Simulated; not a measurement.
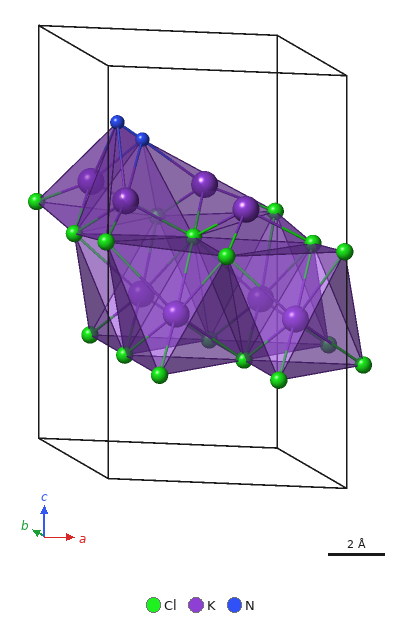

The structure as given in the input (polyhedral view of the cell of the calculation, with the vacuum cut short, seen slightly off an axis; polyhedra are completed across the faces of the cell).

# Single-point calculation of K₄NCl₄ (part 1 of 2)

- system: K₄NCl₄ (slab, 18 atoms in the cell)
- method: DFT PBE+D3(BJ), scalar-relativistic, plane waves, PAW, no spin polarisation

The structure derives from an entry of the Crystallography Open Database. It belongs to a series of runs on one base structure; here: the whole at its places in the relaxed adsorbed structure. Figures and captions count atoms from 1; the log counts them from 0 in places.

The program's output
```
Engine: dft, x86_64-unknown-linux-gnu
Pseudopotentials: kind: paw
Pseudopotential: Cl, paw, valence charge 7, recommended cutoff 420 eV (normal), Cl.paw
Pseudopotential: K, paw, valence charge 9, recommended cutoff 420 eV (normal), K.paw
Pseudopotential: N, paw, valence charge 5, recommended cutoff 420 eV (normal), N.paw
Functional definition: PBE
  parameter kappa = 0.804
  parameter beta = 0.06672455060314922
  exchange = pbe_x(kappa = kappa, mu = beta*pi^2/3)
  correlation = pbe_c(beta = beta)
Crystal: 18 atoms, lattice volume = 1591.672 Å³
Basis set: ecut = 420 eV, 31201 PW (Γ), exchange–correlation on 120×120×320 points (8 copies of the dense FFT grid, shifted against one another)
Bands: 87, of which v1, the nominal top of the filled ones, is band 69 counted from 1 (68 counted from 0)
Symmetry: 1 space group operations
Space group: P1 (ITA 1), of the structure as read, at distance tolerance 1.2e-4 Å
k-points: 4
Non-local potential: Cl, projectors of the file, l = 0: 2, l = 1: 2, l = 2: 2
Non-local potential: K, projectors of the file, l = 0: 3, l = 1: 2, l = 2: 2
Non-local potential: N, projectors of the file, l = 0: 2, l = 1: 2, l = 2: 1
PAW form: soft (Blöchl's): semilocal exchange-correlation on the pseudo side does not see the compensation charge
PAW one-centre angular grid: Cl, 110 points (default); XC on 64 Gauss nodes
PAW one-centre angular grid: K, 110 points (default); XC on 64 Gauss nodes
PAW one-centre angular grid: N, 110 points (default); XC on 64 Gauss nodes
Initial density: superposition of atomic densities (neutral atoms: chi_scale 0, normalization atom), corrected by the library's trained network
Initial wavefunctions: pseudopotential atomic-orbital guess
Functional: x = pbe(κ = 0.804, μ = 0.2195149727645171), c = pbe(β = 0.06672455060314922)
SCF iter   1: F=—  HF=-21731.941137 eV  |F-HF|=—  |Δ(HF+E_count)|=         —  Δρ=6.14e-3  dr2=5.94e0  ethr=1.77e-3  p=1.905 e·Å  D=2.17e-1 V/Å  ΔV_dip=-5.07 eV  dr2_dipole=2.78e0  V_vac-E_F(+/−)=3.07/8.15 eV  ⟨swp⟩=12.2  Hψ=2081  notcnv=0  defer=17
efield: sawtooth ramp at fractional position 0.9950 (placed from the atoms, in the widest stretch of the axis that holds none; the zero of the levels goes with the place), width 0.0400; the density the first Hamiltonian is built on has a dipole p = 1.905 e·Å; the dipole correction subtracts the counter field D = 2.17e-1 V/Å, which shifts the + side's vacuum level by -5.07 eV against the − side's; the planar-averaged density in the ramp window peaks in size at 2.1e-6 e/Å³
preconditioner: auto → Resta (q_TF=auto, 1.815 Å⁻¹)  ε∞=1.7  [insulator: Δε(μ)=0.952 eV  Ē_g=12.035 eV  σ=0.050 eV  W_gap=1.00  n_scr=174 (ndim 8)  ℏωp=10.2 eV  f_vac=0.607  D(μ)=0.00/eV (n_scr^D=0)  ε∞_Penn≈1.7  vacuum switching on, ρ_ref=1.1e-2 e/Å³]
SCF iter   2: F=—  HF=-21784.601415 eV  |F-HF|=—  |Δ(HF+E_count)|=    5.27e1  Δρ=1.00e-1  dr2=2.95e3  ethr=1.77e-3  p=4.308 e·Å  D=4.90e-1 V/Å  ΔV_dip=-11.47 eV  dr2_dipole=2.44e3  V_vac-E_F(+/−)=-2.16/9.31 eV  ⟨swp⟩=7.0  Hψ=874  notcnv=0  defer=27  recentre
preconditioner: auto → LDOS  [insulator: Δε(μ)=0.151 eV  Ē_g=8.438 eV  σ=0.050 eV  W_gap=0.65  n_scr=174 (ndim 8)  ℏωp=8.6 eV  f_vac=0.614  D(μ)=17.98/eV (n_scr^D=70)  ε∞_Penn≈2.0  β→1.0]
SCF iter   3: F=—  HF=-21731.848304 eV  |F-HF|=—  |Δ(HF+E_count)|=    5.28e1  Δρ=5.69e-3  dr2=5.61e0  ethr=1.77e-3  p=1.917 e·Å  D=2.18e-1 V/Å  ΔV_dip=-5.10 eV  dr2_dipole=2.69e0  V_vac-E_F(+/−)=3.05/8.16 eV  ⟨swp⟩=5.0  Hψ=804  notcnv=0  defer=13
SCF iter   4: F=—  HF=-21731.619244 eV  |F-HF|=—  |Δ(HF+E_count)|=   2.29e-1  Δρ=5.56e-3  dr2=5.27e0  ethr=1.77e-3  p=1.948 e·Å  D=2.21e-1 V/Å  ΔV_dip=-5.19 eV  dr2_dipole=2.61e0  V_vac-E_F(+/−)=3.08/8.27 eV  ⟨swp⟩=1.2  Hψ=405  notcnv=0  defer=35
SCF iter   5: F=—  HF=-21731.282895 eV  |F-HF|=—  |Δ(HF+E_count)|=   3.36e-1  Δρ=5.00e-3  dr2=4.66e0  ethr=1.77e-3  p=2.041 e·Å  D=2.32e-1 V/Å  ΔV_dip=-5.43 eV  dr2_dipole=2.41e0  V_vac-E_F(+/−)=2.99/8.42 eV  ⟨swp⟩=1.0  Hψ=404  notcnv=0  defer=34
SCF iter   6: F=—  HF=-21732.984302 eV  |F-HF|=—  |Δ(HF+E_count)|=    1.70e0  Δρ=3.77e-2  dr2=1.11e2  ethr=1.77e-3  p=2.207 e·Å  D=2.51e-1 V/Å  ΔV_dip=-5.88 eV  dr2_dipole=3.45e1  V_vac-E_F(+/−)=2.76/8.64 eV  ⟨swp⟩=2.0  Hψ=362  notcnv=0  defer=34  recentre
SCF iter   7: F=—  HF=-21732.223453 eV  |F-HF|=—  |Δ(HF+E_count)|=   7.61e-1  Δρ=3.53e-2  dr2=1.05e2  ethr=1.77e-3  p=2.281 e·Å  D=2.59e-1 V/Å  ΔV_dip=-6.07 eV  dr2_dipole=3.49e1  V_vac-E_F(+/−)=2.59/8.66 eV  ⟨swp⟩=2.2  Hψ=430  notcnv=0  defer=38
SCF iter   8: F=—  HF=-21731.404905 eV  |F-HF|=—  |Δ(HF+E_count)|=   8.19e-1  Δρ=5.46e-3  dr2=4.87e0  ethr=1.77e-3  p=2.046 e·Å  D=2.33e-1 V/Å  ΔV_dip=-5.45 eV  dr2_dipole=2.40e0  V_vac-E_F(+/−)=2.93/8.38 eV  ⟨swp⟩=2.0  Hψ=339  notcnv=0  defer=38
SCF iter   9: F=—  HF=-21731.072575 eV  |F-HF|=—  |Δ(HF+E_count)|=   3.32e-1  Δρ=4.12e-3  dr2=3.08e0  ethr=1.77e-3  p=2.135 e·Å  D=2.43e-1 V/Å  ΔV_dip=-5.68 eV  dr2_dipole=1.61e0  V_vac-E_F(+/−)=2.86/8.55 eV  ⟨swp⟩=1.0  Hψ=404  notcnv=0  defer=38
SCF iter  10: F=—  HF=-21736.437524 eV  |F-HF|=—  |Δ(HF+E_count)|=    5.36e0  Δρ=4.27e-2  dr2=3.13e2  ethr=1.77e-3  p=2.691 e·Å  D=3.06e-1 V/Å  ΔV_dip=-7.17 eV  dr2_dipole=1.52e2  V_vac-E_F(+/−)=1.62/8.80 eV  ⟨swp⟩=2.2  Hψ=423  notcnv=0  defer=38  recentre
SCF iter  11: F=—  HF=-21732.713457 eV  |F-HF|=—  |Δ(HF+E_count)|=    3.72e0  Δρ=3.66e-2  dr2=1.26e2  ethr=1.77e-3  p=2.322 e·Å  D=2.64e-1 V/Å  ΔV_dip=-6.18 eV  dr2_dipole=4.54e1  V_vac-E_F(+/−)=2.47/8.66 eV  ⟨swp⟩=2.2  Hψ=547  notcnv=0  defer=38
SCF iter  12: F=—  HF=-21731.136881 eV  |F-HF|=—  |Δ(HF+E_count)|=    1.58e0  Δρ=5.16e-3  dr2=4.26e0  ethr=1.77e-3  p=2.129 e·Å  D=2.42e-1 V/Å  ΔV_dip=-5.67 eV  dr2_dipole=2.17e0  V_vac-E_F(+/−)=2.83/8.50 eV  ⟨swp⟩=2.0  Hψ=326  notcnv=0  defer=38
SCF iter  13: F=—  HF=-21731.195799 eV  |F-HF|=—  |Δ(HF+E_count)|=   5.89e-2  Δρ=5.92e-3  dr2=4.12e0  ethr=1.77e-3  p=2.264 e·Å  D=2.57e-1 V/Å  ΔV_dip=-6.03 eV  dr2_dipole=1.88e0  V_vac-E_F(+/−)=2.46/8.49 eV  ⟨swp⟩=2.0  Hψ=430  notcnv=0  defer=45
SCF iter  14: F=—  HF=-21731.680097 eV  |F-HF|=—  |Δ(HF+E_count)|=   4.84e-1  Δρ=7.06e-3  dr2=5.52e0  ethr=1.77e-3  p=2.242 e·Å  D=2.55e-1 V/Å  ΔV_dip=-5.97 eV  dr2_dipole=2.30e0  V_vac-E_F(+/−)=2.36/8.33 eV  ⟨swp⟩=2.0  Hψ=329  notcnv=0  defer=45
SCF iter  15: F=—  HF=-21731.678132 eV  |F-HF|=—  |Δ(HF+E_count)|=   1.96e-3  Δρ=7.26e-3  dr2=5.55e0  ethr=1.77e-3  p=2.317 e·Å  D=2.63e-1 V/Å  ΔV_dip=-6.17 eV  dr2_dipole=2.22e0  V_vac-E_F(+/−)=2.17/8.34 eV  ⟨swp⟩=1.8  Hψ=411  notcnv=0  defer=46
SCF iter  16: F=—  HF=-21731.524436 eV  |F-HF|=—  |Δ(HF+E_count)|=   1.54e-1  Δρ=7.09e-3  dr2=5.28e0  ethr=1.77e-3  p=2.373 e·Å  D=2.70e-1 V/Å  ΔV_dip=-6.32 eV  dr2_dipole=2.11e0  V_vac-E_F(+/−)=2.08/8.40 eV  ⟨swp⟩=1.2  Hψ=305  notcnv=0  defer=46
SCF iter  17: F=—  HF=-21731.461874 eV  |F-HF|=—  |Δ(HF+E_count)|=   6.26e-2  Δρ=7.06e-3  dr2=5.16e0  ethr=1.77e-3  p=2.421 e·Å  D=2.75e-1 V/Å  ΔV_dip=-6.45 eV  dr2_dipole=2.03e0  V_vac-E_F(+/−)=1.98/8.43 eV  ⟨swp⟩=1.2  Hψ=407  notcnv=0  defer=45
SCF iter  18: F=—  HF=-21731.252968 eV  |F-HF|=—  |Δ(HF+E_count)|=   2.09e-1  Δρ=5.82e-3  dr2=2.07e0  ethr=1.77e-3  p=2.525 e·Å  D=2.87e-1 V/Å  ΔV_dip=-6.72 eV  dr2_dipole=4.14e-1  V_vac-E_F(+/−)=1.79/8.51 eV  ⟨swp⟩=1.0  Hψ=303  notcnv=0  defer=45
SCF iter  19: F=—  HF=-21731.297367 eV  |F-HF|=—  |Δ(HF+E_count)|=   4.44e-2  Δρ=6.42e-3  dr2=3.89e0  ethr=1.50e-3  p=2.452 e·Å  D=2.79e-1 V/Å  ΔV_dip=-6.53 eV  dr2_dipole=1.44e0  V_vac-E_F(+/−)=1.96/8.49 eV  ⟨swp⟩=1.2  Hψ=407  notcnv=0  defer=42
SCF iter  20: F=—  HF=-21731.242191 eV  |F-HF|=—  |Δ(HF+E_count)|=   5.52e-2  Δρ=5.88e-3  dr2=2.71e0  ethr=1.50e-3  p=2.492 e·Å  D=2.83e-1 V/Å  ΔV_dip=-6.64 eV  dr2_dipole=8.16e-1  V_vac-E_F(+/−)=1.88/8.52 eV  ⟨swp⟩=1.8  Hψ=319  notcnv=0  defer=42
SCF iter  21: F=—  HF=-21731.106962 eV  |F-HF|=—  |Δ(HF+E_count)|=   1.35e-1  Δρ=4.84e-3  dr2=1.36e0  ethr=1.50e-3  p=2.547 e·Å  D=2.90e-1 V/Å  ΔV_dip=-6.78 eV  dr2_dipole=2.41e-1  V_vac-E_F(+/−)=1.76/8.54 eV  ⟨swp⟩=2.0  Hψ=333  notcnv=0  defer=42
SCF iter  22: F=—  HF=-21731.094229 eV  |F-HF|=—  |Δ(HF+E_count)|=   1.27e-2  Δρ=7.68e-3  dr2=8.10e0  ethr=9.88e-4  p=2.659 e·Å  D=3.02e-1 V/Å  ΔV_dip=-7.08 eV  dr2_dipole=3.81e0  V_vac-E_F(+/−)=1.49/8.57 eV  ⟨swp⟩=2.2  Hψ=431  notcnv=0  defer=42  recentre
SCF iter  23: F=—  HF=-21731.339740 eV  |F-HF|=—  |Δ(HF+E_count)|=   2.46e-1  Δρ=6.65e-3  dr2=4.04e0  ethr=9.88e-4  p=2.507 e·Å  D=2.85e-1 V/Å  ΔV_dip=-6.68 eV  dr2_dipole=1.42e0  V_vac-E_F(+/−)=1.80/8.48 eV  ⟨swp⟩=2.5  Hψ=445  notcnv=0  defer=42
SCF iter  24: F=—  HF=-21731.097531 eV  |F-HF|=—  |Δ(HF+E_count)|=   2.42e-1  Δρ=3.23e-3  dr2=2.46e0  ethr=9.88e-4  p=2.686 e·Å  D=3.05e-1 V/Å  ΔV_dip=-7.15 eV  dr2_dipole=1.27e0  V_vac-E_F(+/−)=1.38/8.54 eV  ⟨swp⟩=2.0  Hψ=431  notcnv=0  defer=42
SCF iter  25: F=—  HF=-21731.167088 eV  |F-HF|=—  |Δ(HF+E_count)|=   6.96e-2  Δρ=5.24e-3  dr2=1.59e0  ethr=9.88e-4  p=2.571 e·Å  D=2.92e-1 V/Å  ΔV_dip=-6.85 eV  dr2_dipole=2.44e-1  V_vac-E_F(+/−)=1.66/8.51 eV  ⟨swp⟩=2.0  Hψ=424  notcnv=0  defer=38
SCF iter  26: F=—  HF=-21731.104077 eV  |F-HF|=—  |Δ(HF+E_count)|=   6.30e-2  Δρ=4.74e-3  dr2=1.37e0  ethr=9.88e-4  p=2.567 e·Å  D=2.92e-1 V/Å  ΔV_dip=-6.83 eV  dr2_dipole=2.41e-1  V_vac-E_F(+/−)=1.68/8.51 eV  ⟨swp⟩=2.0  Hψ=327  notcnv=0  defer=38
SCF iter  27: F=—  HF=-21731.107423 eV  |F-HF|=—  |Δ(HF+E_count)|=   3.35e-3  Δρ=4.63e-3  dr2=1.58e0  ethr=9.88e-4  p=2.503 e·Å  D=2.85e-1 V/Å  ΔV_dip=-6.66 eV  dr2_dipole=4.10e-1  V_vac-E_F(+/−)=1.85/8.51 eV  ⟨swp⟩=2.0  Hψ=429  notcnv=0  defer=44
SCF iter  28: F=—  HF=-21731.098144 eV  |F-HF|=—  |Δ(HF+E_count)|=   9.28e-3  Δρ=5.26e-3  dr2=3.51e0  ethr=9.88e-4  p=2.421 e·Å  D=2.75e-1 V/Å  ΔV_dip=-6.45 eV  dr2_dipole=1.51e0  V_vac-E_F(+/−)=2.04/8.49 eV  ⟨swp⟩=2.0  Hψ=332  notcnv=0  defer=44  recentre
SCF iter  29: F=—  HF=-21731.034843 eV  |F-HF|=—  |Δ(HF+E_count)|=   6.33e-2  Δρ=3.59e-3  dr2=1.07e0  ethr=9.88e-4  p=2.472 e·Å  D=2.81e-1 V/Å  ΔV_dip=-6.58 eV  dr2_dipole=3.33e-1  V_vac-E_F(+/−)=1.94/8.52 eV  ⟨swp⟩=2.0  Hψ=321  notcnv=0  defer=44
SCF iter  30: F=—  HF=-21731.012608 eV  |F-HF|=—  |Δ(HF+E_count)|=   2.22e-2  Δρ=5.27e-3  dr2=2.46e0  ethr=7.76e-4  p=2.467 e·Å  D=2.80e-1 V/Å  ΔV_dip=-6.57 eV  dr2_dipole=8.99e-1  V_vac-E_F(+/−)=1.99/8.56 eV  ⟨swp⟩=2.2  Hψ=435  notcnv=0  defer=38  recentre
SCF iter  31: F=—  HF=-21731.011178 eV  |F-HF|=—  |Δ(HF+E_count)|=   1.43e-3  Δρ=2.84e-3  dr2=6.33e-1  ethr=7.76e-4  p=2.482 e·Å  D=2.82e-1 V/Å  ΔV_dip=-6.61 eV  dr2_dipole=1.92e-1  V_vac-E_F(+/−)=1.92/8.53 eV  ⟨swp⟩=2.0  Hψ=318  notcnv=0  defer=38
SCF iter  32: F=—  HF=-21731.000488 eV  |F-HF|=—  |Δ(HF+E_count)|=   1.07e-2  Δρ=2.38e-4  dr2=1.02e-2  ethr=4.59e-4  p=2.471 e·Å  D=2.81e-1 V/Å  ΔV_dip=-6.58 eV  dr2_dipole=5.51e-3  V_vac-E_F(+/−)=1.96/8.54 eV  ⟨swp⟩=2.0  Hψ=423  notcnv=0  defer=38
SCF iter  33: F=—  HF=-21731.000686 eV  |F-HF|=—  |Δ(HF+E_count)|=   1.98e-4  Δρ=2.18e-4  dr2=6.21e-3  ethr=7.36e-6  p=2.463 e·Å  D=2.80e-1 V/Å  ΔV_dip=-6.56 eV  dr2_dipole=3.32e-3  V_vac-E_F(+/−)=1.99/8.54 eV  ⟨swp⟩=2.2  Hψ=438  notcnv=0  defer=38
SCF iter  34: F=—  HF=-21731.000703 eV  |F-HF|=—  |Δ(HF+E_count)|=   1.69e-5  Δρ=3.01e-4  dr2=6.82e-3  ethr=4.50e-6  p=2.451 e·Å  D=2.79e-1 V/Å  ΔV_dip=-6.53 eV  dr2_dipole=2.75e-3  V_vac-E_F(+/−)=2.02/8.54 eV  ⟨swp⟩=1.8  Hψ=313  notcnv=0  defer=38
SCF iter  35: F=—  HF=-21731.001914 eV  |F-HF|=—  |Δ(HF+E_count)|=   1.21e-3  Δρ=1.33e-3  dr2=1.43e-1  ethr=4.50e-6  p=2.439 e·Å  D=2.77e-1 V/Å  ΔV_dip=-6.50 eV  dr2_dipole=4.73e-2  V_vac-E_F(+/−)=2.05/8.55 eV  ⟨swp⟩=1.8  Hψ=336  notcnv=0  defer=38  recentre
SCF iter  36: F=—  HF=-21731.002544 eV  |F-HF|=—  |Δ(HF+E_count)|=   6.30e-4  Δρ=1.43e-3  dr2=1.73e-1  ethr=4.50e-6  p=2.444 e·Å  D=2.78e-1 V/Å  ΔV_dip=-6.51 eV  dr2_dipole=6.16e-2  V_vac-E_F(+/−)=2.03/8.54 eV  ⟨swp⟩=2.0  Hψ=430  notcnv=0  defer=38
SCF iter  37: F=—  HF=-21731.000825 eV  |F-HF|=—  |Δ(HF+E_count)|=   1.72e-3  Δρ=3.64e-4  dr2=1.25e-2  ethr=4.50e-6  p=2.443 e·Å  D=2.78e-1 V/Å  ΔV_dip=-6.51 eV  dr2_dipole=4.64e-3  V_vac-E_F(+/−)=2.03/8.54 eV  ⟨swp⟩=1.2  Hψ=311  notcnv=0  defer=38
SCF iter  38: F=—  HF=-21731.000741 eV  |F-HF|=—  |Δ(HF+E_count)|=   8.36e-5  Δρ=8.47e-5  dr2=2.02e-4  ethr=4.50e-6  p=2.444 e·Å  D=2.78e-1 V/Å  ΔV_dip=-6.51 eV  dr2_dipole=4.31e-5  V_vac-E_F(+/−)=2.03/8.54 eV  ⟨swp⟩=1.2  Hψ=311  notcnv=0  defer=38
SCF iter  39: F=—  HF=-21731.000748 eV  |F-HF|=—  |Δ(HF+E_count)|=   6.72e-6  Δρ=2.86e-5  dr2=1.96e-5  ethr=1.47e-7  p=2.443 e·Å  D=2.78e-1 V/Å  ΔV_dip=-6.51 eV  dr2_dipole=1.51e-6  V_vac-E_F(+/−)=2.04/8.54 eV  ⟨swp⟩=2.0  Hψ=407  notcnv=0  defer=38
SCF iter  40: F=—  HF=-21731.001000 eV  |F-HF|=—  |Δ(HF+E_count)|=   2.52e-4  Δρ=3.11e-5  dr2=6.12e-5  ethr=1.42e-8  p=2.443 e·Å  D=2.78e-1 V/Å  ΔV_dip=-6.51 eV  dr2_dipole=1.96e-5  V_vac-E_F(+/−)=2.04/8.54 eV  ⟨swp⟩=2.2  Hψ=466  notcnv=0  defer=38
SCF iter  41: F=—  HF=-21731.001002 eV  |F-HF|=—  |Δ(HF+E_count)|=   2.73e-6  Δρ=3.52e-5  dr2=7.54e-5  ethr=1.42e-8  p=2.443 e·Å  D=2.78e-1 V/Å  ΔV_dip=-6.51 eV  dr2_dipole=2.55e-5  V_vac-E_F(+/−)=2.04/8.54 eV  ⟨swp⟩=1.2  Hψ=311  notcnv=0  defer=38
SCF iter  42: F=—  HF=-21731.001004 eV  |F-HF|=—  |Δ(HF+E_count)|=   1.22e-6  Δρ=2.01e-5  dr2=2.08e-5  ethr=1.42e-8  p=2.443 e·Å  D=2.78e-1 V/Å  ΔV_dip=-6.51 eV  dr2_dipole=6.58e-6  V_vac-E_F(+/−)=2.04/8.54 eV  ⟨swp⟩=1.2  Hψ=311  notcnv=0  defer=38
SCF iter  43: F=—  HF=-21731.001005 eV  |F-HF|=—  |Δ(HF+E_count)|=   1.64e-6  Δρ=1.50e-5  dr2=1.53e-5  ethr=1.42e-8  p=2.443 e·Å  D=2.78e-1 V/Å  ΔV_dip=-6.51 eV  dr2_dipole=5.79e-6  V_vac-E_F(+/−)=2.04/8.54 eV  ⟨swp⟩=1.2  Hψ=311  notcnv=0  defer=38
SCF iter  44: F=—  HF=-21731.001006 eV  |F-HF|=—  |Δ(HF+E_count)|=   7.31e-7  Δρ=5.34e-6  dr2=7.05e-7  ethr=1.11e-8  p=2.443 e·Å  D=2.78e-1 V/Å  ΔV_dip=-6.51 eV  dr2_dipole=6.18e-8  V_vac-E_F(+/−)=2.04/8.54 eV  ⟨swp⟩=1.2  Hψ=311  notcnv=0  defer=38
SCF iter  45: F=—  HF=-21731.001006 eV  |F-HF|=—  |Δ(HF+E_count)|=   5.40e-7  Δρ=2.29e-6  dr2=2.41e-7  ethr=5.11e-10  p=2.443 e·Å  D=2.78e-1 V/Å  ΔV_dip=-6.51 eV  dr2_dipole=8.41e-8  V_vac-E_F(+/−)=2.04/8.54 eV  ⟨swp⟩=2.0  Hψ=492  notcnv=0  defer=38
SCF iter  46: F=-21731.001007 eV  HF=-21731.001007 eV  |F-HF|=3.85e-8  |Δ(HF+E_count)|=   1.56e-7  Δρ=7.59e-7  dr2=2.26e-8  ethr=7.25e-11  p=2.443 e·Å  D=2.78e-1 V/Å  ΔV_dip=-6.51 eV  dr2_dipole=5.13e-9  V_vac-E_F(+/−)=2.04/8.54 eV  ⟨swp⟩=18.0  Hψ=2177  notcnv=0
SCF 1 converged in 46 iterations: F = -21731.001007 eV  dr2 = 2.26e-8
  greatest PAW one-centre occupation: 0.988 electrons in one spin orbital (limit 2), on the K atom at site 12 (counted from 0), in its partial waves of l = 0
```

The PBE+D3(BJ) single point behind this (18 atoms in its input) took 20 s of wall time on 4 threads of Intel Xeon Platinum 8488C (Sapphire Rapids), with a peak memory of 3 GiB. The command was `dft run input.yaml --threads 4 --pin off --max-ram 12288MiB --backend cpu --events-out ev --progress --plain --runs-dir out`. The host was shared with other jobs. The program was a development build.
